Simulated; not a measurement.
Below: the resistivity against temperature of VSe2 (P-3m1), space group P-3m1.

Computed with an electronic-structure code: DFT PBEsol, scalar-relativistic, plane waves, PAW; PAW set soft_1. Settings: cutoff 420 eV, 9×9×4 k-mesh, Methfessel-Paxton occupations, smearing width 0.2 eV, 18×18×8 scattering mesh, 3×3×2 q-mesh, PAW set soft 1. The resistivity is not converged: the component that moves most changes by 11 % between the two finest meshes at 300 K.

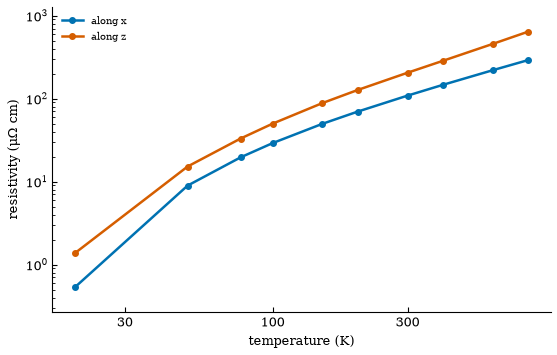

Resistivity, plotted against temperature.

Question: What are the main numbers here, and why do they look so?

The resistivity is 109 μΩ cm at 300 K (along x), going as T^1.0 above 200 K; 205 μΩ cm at 300 K (along z), going as T^1.2 above 200 K. Above the Debye range the phonon population grows as T, and so does the scattering: the resistivity is close to linear in T.

Measured cost: 8.7 min on 4 threads of Arm Neoverse V2, shared host (DFPT phonons and electron-phonon coupling, PBEsol, VSe2, 3 atoms, k-mesh 9×9×4, cutoff 420 eV, q-mesh 3×3×2, dense mesh 18×18×8).

[Hosts, paths, dates, database ids (printed as entryN), source tags and the programs' standing remarks are cut or masked in the printed files.]
